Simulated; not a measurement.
# Band structures of BN and GaN

BN and GaN in one structure type (P6₃mc), both from a PBE calculation by the program. They differ in one element alone, B and Ga, which stand in one column of the periodic table. Each panel has its zero at its own valence-band top.

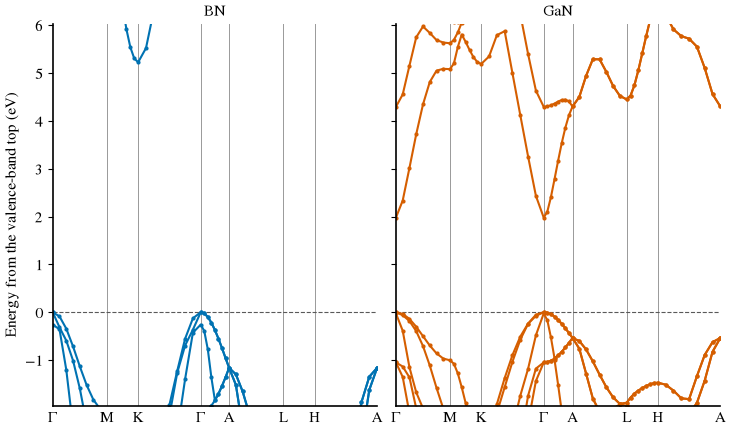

| compound | a (Å) | gap on the path (eV) | kind | valence top | conduction bottom |
| --- | --- | --- | --- | --- | --- |
| BN | 2.55 | 5.23 | indirect | Γ | K |
| GaN | 3.18 | 1.98 | direct | Γ | Γ |

From BN to GaN the gap falls, from 5.23 to 1.98 eV. BN is indirect and GaN is direct.

Run times and hardware (PBE, 4 atoms, k-mesh 12×12×6, cutoff 420 eV), on shared hosts:

| run | formula | dense mesh | hardware | wall time |
| --- | --- | --- | --- | --- |
| cell relaxation | BN | – | 2 threads of Arm Neoverse V2 | 3.5 s |
| SCF, dense-mesh levels and bands, from a saved state | BN | 24×24×12 | 2 threads of Arm Neoverse V2 | 6.4 s |
| SCF | GaN | – | 4 threads of Arm Neoverse V2 | 2 s |
| SCF, dense-mesh levels and bands, from a saved state | GaN | 24×24×12 | 4 threads of Arm Neoverse V2 | 12 s |
